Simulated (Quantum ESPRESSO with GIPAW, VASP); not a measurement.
# NaF (Villiaumite): NMR shieldings from two programs

The same structure and functional (PBE) go through two programs with their own PAW files. All values are calculated, scalar-relativistic and without spin-orbit coupling, include the cores, and leave out the macroscopic shape term.

Space group Fm-3m (No. 225); atoms are numbered in the order of the file.

```xyz
2
Lattice="0.0000 2.3200 2.3200 2.3200 0.0000 2.3200 2.3200 2.3200 0.0000" Properties=species:S:1:pos:R:3 pbc="T T T"
Na    0.0000    0.0000    0.0000
F     2.3200    2.3200    2.3200
```

- VASP 6.6.1: LCHIMAG, datasets Na_pv and F (PBE 64), 560 eV, mesh 8×8×8
- gipaw.x (a patched development version of Quantum ESPRESSO): pslibrary recipes Na spn and F n, 75 Ry, mesh 8×8×8

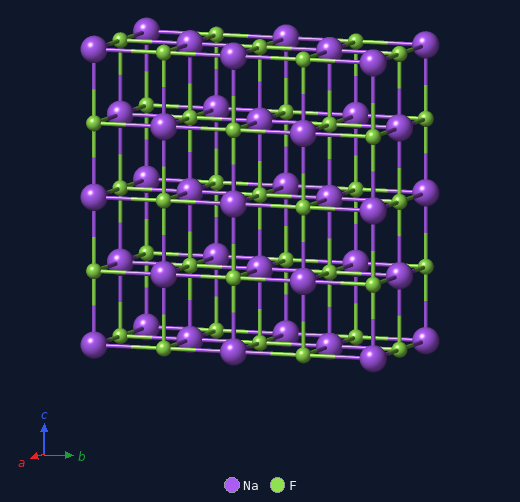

The structure (sodium purple, fluorine green). 1×2×2 conventional cells are drawn. Some periodic images of atoms are drawn too.

Q: What shieldings come out, and where do the programs part?

```tsv
site	like atoms	σ VASP (ppm)	σ gipaw.x (ppm)
Na1	1	537.8	536.1
F2	1	385.3	386.2
```

VASP and gipaw.x, which both use linear response, differ by +1.7 ppm on Na1 and by -0.9 ppm on F2, the extremes here. VASP's shape term for a sphere would add 6.4 ppm to every site.

Wall times in the study that this comes from, which may hold more runs than are used here (PBE, NaF, 2 atoms, k-mesh 8×8×8), on shared hosts:

| program | run | cutoff | hardware | wall time |
| --- | --- | --- | --- | --- |
| Quantum ESPRESSO's pw.x | SCF | 75 Ry | 4 MPI ranks of AMD EPYC 9R45 (Zen 5) | 4.1 s |
| Quantum ESPRESSO's gipaw.x | NMR shieldings | 75 Ry | 4 MPI ranks of AMD EPYC 9R45 (Zen 5) | 30 s |
| VASP | NMR shieldings and field gradients | 560 eV | 2 MPI ranks of Intel Xeon 6975P-C (Granite Rapids) | not given |

Each time is that of one step. Some steps read the files of earlier runs, which need not all be listed here.

[Logs are printed without paths, hosts, clocks, repeated set-up lines and the standing remarks that a program may print on its own settings, such as how far it seeks lower states.]

[Hosts, paths, dates, database ids (printed as entryN), source tags and the programs' standing remarks are cut or masked in the printed files.]

[This study's Quantum ESPRESSO runs used a patched development version (8.0dev).]
